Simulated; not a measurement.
**GeS (Pnma): G0W0 levels on several kinds of atomic data**

How far do the atomic datasets move the G0W0 levels of GeS (Pnma)?

Main program and level: unnamed code; G0W0 on PBE, plane waves, several kinds of atomic data.

### 1. Set-up

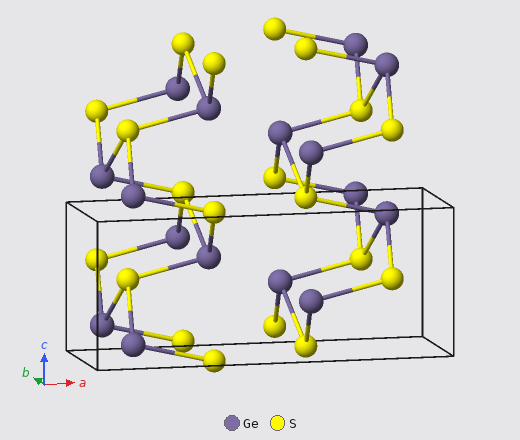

Start, viewed slightly off an axis; germanium purple, sulfur yellow. 1×2×2 cells are drawn. Some periodic images of atoms are drawn too.

The cell and positions come from the Crystallography Open Database and are kept as given unless a step says otherwise.

### 2. PAW set soft_1 data

G0W0 replaces the xc potential by the self-energy, built once from these orbitals. Only a window of levels is corrected, while the sums run over the empty bands that the input names. This step takes PAW set soft_1 files.

This step: G0W0 on PBE, plane waves, PAW; PAW set soft_1.

input.yaml

```yaml
crystal:
  lattice:
    - [10.481, 0.0, 0.0]
    - [0.0, 3.646, 0.0]
    - [0.0, 0.0, 4.299]
  atoms:
    - { symbol: Ge, position: [0.1221, 0.25, 0.1277] }
    - { symbol: Ge, position: [0.3779, 0.75, 0.6277] }
    - { symbol: Ge, position: [0.6221, 0.25, 0.3723] }
    - { symbol: Ge, position: [0.8779, 0.75, 0.8723] }
    - { symbol: S, position: [0.8495, 0.25, 0.5023] }
    - { symbol: S, position: [0.6505, 0.75, 0.0023] }
    - { symbol: S, position: [0.3495, 0.25, 0.9977] }
    - { symbol: S, position: [0.1505, 0.75, 0.4977] }
kpoints:
  mp_grid: { grid: [2, 4, 2] }
hamiltonian:
  xc: pbe
  pseudopotentials: { kind: paw, paw: { folder: soft_1 } }
scf:
  occupations: { method: fixed }
gw:
  n_empty_bands: 685
  ecut_chi: 150.0
  qp_bands: [v6, c3]
  qp_kpoints: [[0, 0, 0]]
  screening: { model: contour_deformation }
```

On the command line:

```console
$ dft run input.yaml --threads 3 --pin off --max-ram 92160MiB --backend cuda --events-out ev --progress --plain --runs-dir out --devices 1 --max-vram 13GiB
```

Numbers of over 12 decimals in the logs are rounded to 6 here.

Output:

```text
GPUs: using 1 of 1 available (devices: 1).
Engine: dft, x86_64-unknown-linux-gnu
Pseudopotentials: kind: paw
Pseudopotential: Ge, paw, valence charge 14, recommended cutoff 420 eV (normal), soft_1/Ge.paw
Pseudopotential: S, paw, valence charge 6, recommended cutoff 420 eV (normal), soft_1/S.paw
Functional definition: PBE
  parameter kappa = 0.804
  parameter beta = 0.066725
  exchange = pbe_x(kappa = kappa, mu = beta*pi^2/3)
  correlation = pbe_c(beta = beta)
device memory: the entry about to start is reckoned to put 2.4 GiB on a device that reports 40.5 GiB free (of which the cap on the GPU budget leaves the run 13.0 GiB)
GPU FFT provider: cuFFT
GPU libraries: cuBLAS 13.8.2, cuFFT 12.4.0, cuSOLVER 12.3.4
Crystal: 8 atoms, lattice volume = 164.281 Å³
Basis set: ecut = 420 eV, 3225 PW (Γ)
Bands: 48, of which v1, the nominal top of the filled ones, is band 40 counted from 1 (39 counted from 0)
Symmetry: 8 space group operations
Space group: Pnma (ITA 62), of the structure as read, at distance tolerance 5.5e-5 Å
k-points: 12 of 16
Non-local potential: Ge, projectors of the file, l = 0: 2, l = 1: 2, l = 2: 3, l = 3: 1
Non-local potential: S, projectors of the file, l = 0: 2, l = 1: 2, l = 2: 1
PAW form: soft (Blöchl's): semilocal exchange-correlation on the pseudo side does not see the compensation charge
PAW one-centre angular grid: Ge, 590 points (default); XC on 64 Gauss nodes
PAW one-centre angular grid: S, 110 points (default); XC on 64 Gauss nodes
Initial density: superposition of atomic densities (chi_scale 0.1, normalization cell, long waves kept (reshape's long-wave potential 0.02 eV rms))
Initial wavefunctions: pseudopotential atomic-orbital guess
GPU buffer pool allocated for 54000 grid points (all kernels)
GPU transforms: local potential and band sums: pruned to the plane-wave sphere, on 72×25×30
Functional: x = pbe(κ = 0.804, μ = 0.219515), c = pbe(β = 0.066725)
SCF iter   1: F=—  HF=-20790.540773 eV  |F-HF|=—  |Δ(HF+E_count)|=         —  Δρ=2.97e-2  dr2=1.18e0  ethr=3.10e-3  ⟨swp⟩=5.0  Hψ=1979  notcnv=0  defer=58
preconditioner: auto → Resta (q_TF=auto, 2.420 Å⁻¹)  ε∞=3.0  [insulator: Δε(μ)=1.199 eV  Ē_g=18.544 eV  n_scr=44 (ndim 8)  ℏωp=25.9 eV  f_vac=0.000  ε∞_Penn≈3.0]
SCF iter   2: F=—  HF=-20790.322818 eV  |F-HF|=—  |Δ(HF+E_count)|=   2.18e-1  Δρ=1.55e-2  dr2=3.05e-1  ethr=1.48e-3  ⟨swp⟩=2.0  Hψ=704  notcnv=0  defer=64
SCF iter   3: F=—  HF=-20790.291543 eV  |F-HF|=—  |Δ(HF+E_count)|=   3.13e-2  Δρ=2.64e-3  dr2=9.64e-3  ethr=3.82e-4  ⟨swp⟩=3.1  Hψ=1050  notcnv=0  defer=66
SCF iter   4: F=—  HF=-20790.288618 eV  |F-HF|=—  |Δ(HF+E_count)|=   2.93e-3  Δρ=1.06e-3  dr2=1.60e-3  ethr=1.20e-5  ⟨swp⟩=2.8  Hψ=1066  notcnv=0  defer=68
SCF iter   5: F=—  HF=-20790.289123 eV  |F-HF|=—  |Δ(HF+E_count)|=   5.05e-4  Δρ=3.20e-4  dr2=1.56e-4  ethr=2.00e-6  ⟨swp⟩=2.0  Hψ=1044  notcnv=0  defer=68
SCF iter   6: F=—  HF=-20790.289237 eV  |F-HF|=—  |Δ(HF+E_count)|=   1.13e-4  Δρ=1.14e-4  dr2=1.87e-5  ethr=1.96e-7  ⟨swp⟩=2.8  Hψ=956  notcnv=0  defer=61
SCF iter   7: F=—  HF=-20790.289257 eV  |F-HF|=—  |Δ(HF+E_count)|=   2.07e-5  Δρ=2.72e-5  dr2=1.44e-6  ethr=2.34e-8  ⟨swp⟩=2.0  Hψ=816  notcnv=0  defer=45
SCF iter   8: F=-20790.289258 eV  HF=-20790.289258 eV  |F-HF|=5.31e-8  |Δ(HF+E_count)|=   1.08e-6  Δρ=6.49e-6  dr2=5.79e-8  ethr=1.25e-10  ⟨swp⟩=9.8  Hψ=2432  notcnv=0
SCF 1 converged in 8 iterations: F = -20790.289258 eV  dr2 = 5.79e-8
[...]
device memory: the entry about to start is reckoned to put 2.9 GiB (of the 3.0 GiB reckoned in all, the device holds 0.1 GiB already) on a device that reports 37.8 GiB free (of which the cap on the GPU budget leaves the run 13.0 GiB)
NSCF: frozen V_eff on 12 k-points
[...]
device memory: the entry about to start is reckoned to put 6.3 GiB on a device that reports 37.9 GiB free (of which the cap on the GPU budget leaves the run 13.0 GiB)
NSCF: frozen V_eff on 12 k-points
G₀W₀ screening: q 1/12
[... further progress lines ...]
SCF converged after 8 iterations
Free energy (F): -20790.289258 eV
Harris-Foulkes:  -20790.289258 eV  (|F-HF|=5.31e-8)
Internal energy: -20790.289258 eV  (E = F + TS)
E sigma→0 (E₀):  -20790.289258 eV
Fermi energy:    7.548599 eV
--- Per-component energies (eV) ---
  E_band       = -601.244264
  E_kinetic    = 786.923394
  E_local      = -9395.922306  (includes V_loc(G=0)·N_el)
  E_nonlocal   = 990.532340
  E_hartree    = 4385.187097
  E_xc         = -643.474002
  E_vxc        = -591.492438  (∫ρ·V_xc dr)
  E_paw        = -10463.459313  (= ΣΔE_a)
  E_vpaw       = -1161.653277  (= ΣTr[D̂ρ^β])
  E_aug_tail   = 0.000069  (compensation charges beyond the density's cutoff)
  E_ewald      = -6450.076537
  E_smearing   = -0.000000  (= −TS)
  E_closure    = 0.000000  (closes the sum)
  Σ components = -20790.289258   (vs F -20790.289258, Δ=0.00e0)
--- Band table (eV; the first three rows and the last of 12) ---
  k-point 0: bands = [... 36 lower, 5.8854, 6.6963, 6.7074, 7.5486, 8.6742, 10.1255, 10.3337, 10.6010, ... 4 higher]
  k-point 1: bands = [... 36 lower, 6.5948, 6.5948, 7.3651, 7.3651, 9.2821, 9.2821, 10.1513, 10.1513, ... 4 higher]
  k-point 2: bands = [... 36 lower, 5.6893, 6.7473, 6.9584, 7.2044, 9.0943, 9.1340, 9.9026, 10.5354, ... 4 higher]
  k-point 11: bands = [... 36 lower, 6.1103, 6.1103, 6.1103, 6.1103, 10.3904, 10.3904, 10.3904, 10.3904, ... 4 higher]
--- G₀W₀: contour deformation, 7 samples at zero and on the imaginary axis and 1 off it, 16 q-points, 685 empty bands' worth ---
  eigenvalues of the whole cell's RPA ε∞ on this k-mesh (on a slab, of 1 + 4πα/V) = 11.1241, 12.1014, 16.3394; static W/v taken at q = 0 is 0.086594
  bands read: the sum over 725 bands ends inside a degenerate multiplet in 10 slots, whose members it reads at an even weight; the widest, k=10: bands 725 to 728 (counted from 1) at 1/4 each
    ik  band        ε_KS         Σx   Σc(E_QP)       V_xc       Z   E_QP_lin       E_QP  E_QP is
     0    35      5.3393   -17.8235     2.2966   -14.9873  0.7236     4.7916     4.7999  root
     0    36      5.4837   -17.3079     2.3046   -14.4633  0.7212     4.9357     4.9439  root
     0    37      5.8854   -18.2649     2.1023   -15.6367  0.7326     5.3533     5.3596  root
     0    38      6.6963   -16.5275     1.3570   -14.6518  0.7430     6.1724     6.1776  root
     0    39      6.7074   -16.8732     1.7807   -14.5696  0.7326     6.1778     6.1846  root
     0    40      7.5486   -17.0175     1.0993   -15.4674  0.7461     7.0948     7.0979  root
     0    41      8.6742    -8.5895    -3.5892   -12.1713  0.7747     8.6668     8.6668  root
     0    42     10.1255    -7.7674    -4.2002   -11.9691  0.7604    10.1271    10.1271  root
     0    43     10.3337    -7.8701    -4.3969   -12.3191  0.7610    10.3860    10.3859  root
```

The job ended after 22 s (1 × NVIDIA H100 80GB HBM3 (shared by 6 runs) with 3 threads of AMD EPYC 7R13 (Zen 3), shared host; peak memory 1.9 GiB; 40 s of CPU time).

In the SCF lines HF is the Harris–Foulkes energy and dr2 the Hartree energy of the density residual, in eV; the loop may stop once dr2 is under the threshold and the program's other checks hold. Hψ counts applications of the Hamiltonian.

Numbers from this step:

* bands summed: 725
* RPA ε∞ on this mesh (eigenvalues): 11.12, 12.10, 16.34
* plane waves in the screening matrix: 695
* q-points in the mesh: 16
* least direct G0W0 gap on the computed points: 1.569 eV

### 3. Hard PAW data

This step: G0W0 on PBE, plane waves, PAW.

Edit input.yaml of step 2 so:

```diff
@@ -18,3 +18,3 @@
   xc: pbe
-  pseudopotentials: { kind: paw, paw: { folder: soft_1 } }
+  pseudopotentials: { kind: paw, source: dft }
 scf:
```

Output:

```text
GPUs: using 1 of 1 available (devices: 1).
[...]
GPU FFT provider: cuFFT
GPU libraries: cuBLAS 13.8.2, cuFFT 12.4.0, cuSOLVER 12.3.4
Crystal: 8 atoms, lattice volume = 164.281 Å³
Basis set: ecut = 820 eV, 8781 PW (Γ)
Bands: 48, of which v1, the nominal top of the filled ones, is band 40 counted from 1 (39 counted from 0)
Symmetry: 8 space group operations
[...]
k-points: 12 of 16
[...]
GPU buffer pool allocated for 216000 grid points (all kernels)
[...]
SCF iter   1: F=—  HF=-20807.206060 eV  |F-HF|=—  |Δ(HF+E_count)|=         —  Δρ=2.81e-2  dr2=1.16e0  ethr=3.10e-3  ⟨swp⟩=7.1  Hψ=2302  notcnv=0  defer=65
[...]
SCF iter   8: F=-20806.972544 eV  HF=-20806.972544 eV  |F-HF|=2.18e-8  |Δ(HF+E_count)|=   2.07e-8  Δρ=5.73e-6  dr2=4.45e-8  ethr=1.25e-10  ⟨swp⟩=17.1  Hψ=3847  notcnv=0
SCF 1 converged in 8 iterations: F = -20806.972544 eV  dr2 = 4.45e-8
[...]
NSCF: frozen V_eff on 12 k-points
[...]
G₀W₀ screening: q 1/12
[... further progress lines ...]
SCF converged after 8 iterations
Free energy (F): -20806.972544 eV
[...]
Internal energy: -20806.972544 eV  (E = F + TS)
E sigma→0 (E₀):  -20806.972544 eV
Fermi energy:    8.329190 eV
[...]
--- Band table (eV; the first three rows and the last of 12) ---
  k-point 0: bands = [... 36 lower, 6.6647, 7.4770, 7.4876, 8.3292, 9.4553, 10.9060, 11.1144, 11.3830, ... 4 higher]
  k-point 1: bands = [... 36 lower, 7.3752, 7.3752, 8.1458, 8.1458, 10.0632, 10.0632, 10.9322, 10.9322, ... 4 higher]
  k-point 2: bands = [... 36 lower, 6.4690, 7.5275, 7.7387, 7.9852, 9.8752, 9.9152, 10.6842, 11.3163, ... 4 higher]
  k-point 11: bands = [... 36 lower, 6.8905, 6.8905, 6.8905, 6.8905, 11.1713, 11.1713, 11.1713, 11.1713, ... 4 higher]
[...]
0    35      6.1186   -17.8229     2.3044   -14.9875  0.7237     5.5797     5.5877  root
     0    36      6.2636   -17.3074     2.3127   -14.4632  0.7212     5.7243     5.7322  root
     0    37      6.6647   -18.2677     2.1119   -15.6398  0.7327     6.1427     6.1487  root
     0    38      7.4770   -16.5316     1.3708   -14.6553  0.7430     6.9666     6.9715  root
     0    39      7.4876   -16.8777     1.7917   -14.5737  0.7326     6.9688     6.9753  root
     0    40      8.3292   -17.0252     1.1145   -15.4741  0.7462     7.8896     7.8925  root
     0    41      9.4553    -8.5890    -3.5903   -12.1713  0.7746     9.4473     9.4473  root
     0    42     10.9060    -7.7732    -4.2022   -11.9756  0.7603    10.9061    10.9062  root
     0    43     11.1144    -7.8789    -4.3963   -12.3274  0.7609    11.1668    11.1667  root
```

It took 35 s on 1 × NVIDIA H100 80GB HBM3 (shared by 6 runs) with 3 threads; peak memory 2.9 GiB.

This step gave:

```yaml
bands_summed: 725
rpa_eps_infinity_on_this_mesh_eigenvalues: 11.12, 12.10, 16.33
plane_waves_in_the_screening_matrix: 695
q_points_in_the_mesh: 16
least_direct_g0w0_gap_on_the_computed_points: 1.555 eV
```

### 4. Norm-conserving data

This step: G0W0 on PBE, plane waves, norm-conserving pseudopotentials.

Edit input.yaml of step 3 so:

```diff
@@ -18,3 +18,3 @@
   xc: pbe
-  pseudopotentials: { kind: paw, source: dft }
+  pseudopotentials: { kind: nc }
 scf:
```

Output:

```text
GPUs: using 1 of 1 available (devices: 1).
[...]
GPU FFT provider: cuFFT
GPU libraries: cuBLAS 13.8.2, cuFFT 12.4.0, cuSOLVER 12.3.4
Crystal: 8 atoms, lattice volume = 164.281 Å³
Basis set: ecut = 1061.244064 eV, 12879 PW (Γ)
Bands: 48, of which v1, the nominal top of the filled ones, is band 40 counted from 1 (39 counted from 0)
Symmetry: 8 space group operations
[...]
k-points: 12 of 16
[...]
0    38      7.2540   -16.5181     1.3691   -14.6548  0.7429     6.7550     6.7597  root
     0    39      7.2637   -16.8673     1.7922   -14.5717  0.7325     6.7540     6.7603  root
     0    40      8.1064   -17.0200     1.1141   -15.4807  0.7460     7.6785     7.6812  root
     0    41      9.2266    -8.5856    -3.5875   -12.1727  0.7746     9.2262     9.2262  root
     0    42     10.6886    -7.7802    -4.2050   -11.9923  0.7602    10.6957    10.6957  root
     0    43     10.9013    -7.8823    -4.3979   -12.3405  0.7609    10.9616    10.9615  root
[key lines of the parts left out:]
SCF converged after 8 iterations
Free energy (F): -10921.982849 eV
Fermi energy:    8.106357 eV
```

The job ended after 36 s (1 × NVIDIA H100 80GB HBM3 (shared by 6 runs) with 3 threads; peak memory 3.6 GiB).

Numbers from this step:

```
bands summed                                 : 725
RPA ε∞ on this mesh (eigenvalues)            : 11.14, 12.13, 16.42
plane waves in the screening matrix          : 695
least direct G0W0 gap on the computed points : 1.545 eV
```

### 5. All-electron data

This step: G0W0 on PBE, plane waves, all-electron datasets made for the crystal.

Edit input.yaml of step 4 so:

```diff
@@ -18,3 +18,3 @@
   xc: pbe
-  pseudopotentials: { kind: nc }
+  pseudopotentials: { kind: all_electron }
 scf:
```

Output:

```text
GPUs: using 1 of 1 available (devices: 1).
[...]
GPU FFT provider: cuFFT
GPU libraries: cuBLAS 13.8.2, cuFFT 12.4.0, cuSOLVER 12.3.4
Crystal: 8 atoms, lattice volume = 164.281 Å³
Basis set: ecut = 2805 eV, 55485 PW (Γ), exchange–correlation on 384×128×150 points (8 copies of the dense FFT grid, shifted against one another)
Bands: 116, of which v1, the nominal top of the filled ones, is band 96 counted from 1 (95 counted from 0)
[...]
0    94      9.0558   -16.5304     1.3561   -14.6579  0.7437     8.5343     8.5395  root
     0    95      9.0656   -16.8809     1.7766   -14.5788  0.7333     8.5332     8.5402  root
     0    96      9.9068   -17.0236     1.0976   -15.4752  0.7469     9.4528     9.4560  root
     0    97     11.0348    -8.5876    -3.5898   -12.1740  0.7751    11.0315    11.0315  root
     0    98     12.4866    -7.7650    -4.2069   -11.9711  0.7608    12.4858    12.4858  root
     0    99     12.6954    -7.8669    -4.4029   -12.3199  0.7614    12.7456    12.7456  root
[key lines of the parts left out:]
SCF converged after 8 iterations
Free energy (F): -271918.005922 eV
Fermi energy:    9.906774 eV
```

Run time: 4.7 min. Hardware: 1 × NVIDIA H100 80GB HBM3 (shared by 6 runs) with 3 threads; peak memory 13 GiB.

Numbers from this step:

```
bands summed                                 : 781
RPA ε∞ on this mesh (eigenvalues)            : 11.12, 12.10, 16.31
plane waves in the screening matrix          : 695
least direct G0W0 gap on the computed points : 1.576 eV
```

### 6. The levels at Γ

PBE levels at Γ, in eV from the top filled level at Γ, which need not be the valence top:

```csv
band,PAW set soft_1,hard PAW,norm-conserving,all-electron
v6,-2.209,-2.211,-2.206,-2.208
v5,-2.065,-2.066,-2.065,-2.064
v4,-1.663,-1.665,-1.659,-1.662
v3,-0.852,-0.852,-0.852,-0.851
v2,-0.841,-0.842,-0.843,-0.841
v1,0.000,0.000,0.000,0.000
c1,1.126,1.126,1.120,1.128
c2,2.577,2.577,2.582,2.580
c3,2.785,2.785,2.795,2.789
```

G0W0 levels at Γ, in eV from the top filled level at Γ, which need not be the valence top:

```csv
band,PAW set soft_1,hard PAW,norm-conserving,all-electron
v6,-2.298,-2.305,-2.303,-2.302
v5,-2.154,-2.160,-2.163,-2.159
v4,-1.738,-1.744,-1.741,-1.744
v3,-0.920,-0.921,-0.921,-0.916
v2,-0.913,-0.917,-0.921,-0.916
v1,0.000,0.000,0.000,0.000
c1,1.569,1.555,1.545,1.575
c2,3.029,3.014,3.015,3.030
c3,3.288,3.274,3.280,3.290
```

Times are wall times on 1 × NVIDIA H100 80GB HBM3 (shared by 6 runs) with 3 threads of AMD EPYC 7R13 (Zen 3), shared host, good to a factor of about two.

```csv
data,cutoff (eV),plane waves,electrons,time,host memory (GiB)
PAW set soft_1,420,3225,80.0,22 s,1.9
hard PAW,820,8781,80.0,35 s,2.9
norm-conserving,1061,12879,80.0,36 s,3.6
all-electron,2805,55485,192.0,4.7 min,13
```

### 7. Results

- PAW set soft_1: direct gap at Γ 1.57 eV (start 1.13 eV)
- hard PAW: direct gap at Γ 1.55 eV (start 1.13 eV)
- norm-conserving: direct gap at Γ 1.55 eV (start 1.12 eV)
- all-electron: direct gap at Γ 1.58 eV (start 1.13 eV)
- settings: 2×4×2 mesh, 685 empty bands, screening to 150 eV

What this shows: Against the all-electron run, the direct G0W0 gap at Γ differs by −0.01 eV (PAW set soft_1), −0.02 eV (hard PAW) and −0.03 eV (norm-conserving), and the starting gap by −0.002, −0.002 and −0.01 eV. The largest difference in any level is −0.03 eV, for c1 on norm-conserving data. All runs share mesh, empty bands and screening cutoff, which are modest; harder data converge more slowly in bands, so part of the differences is basis error. The many-body steps are scalar-relativistic: spin-orbit coupling is not in them.

[Paths, hosts, dates, memory and timing lines, banners, echoed tables and standing remarks are left out of the program output.]

[Logs are printed without paths, hosts, clocks, repeated set-up lines and the standing remarks that a program may print on its own settings, such as how far it seeks lower states.]

[Runs of the session that timed out or met a known fault of the program may be left out.]

[Cells called generated may have been cut or substituted from an entry of the Crystallography Open Database or the Materials Project.]

[Hosts, paths, dates, database ids (printed as entryN), source tags and the programs' standing remarks are cut or masked in the printed files.]
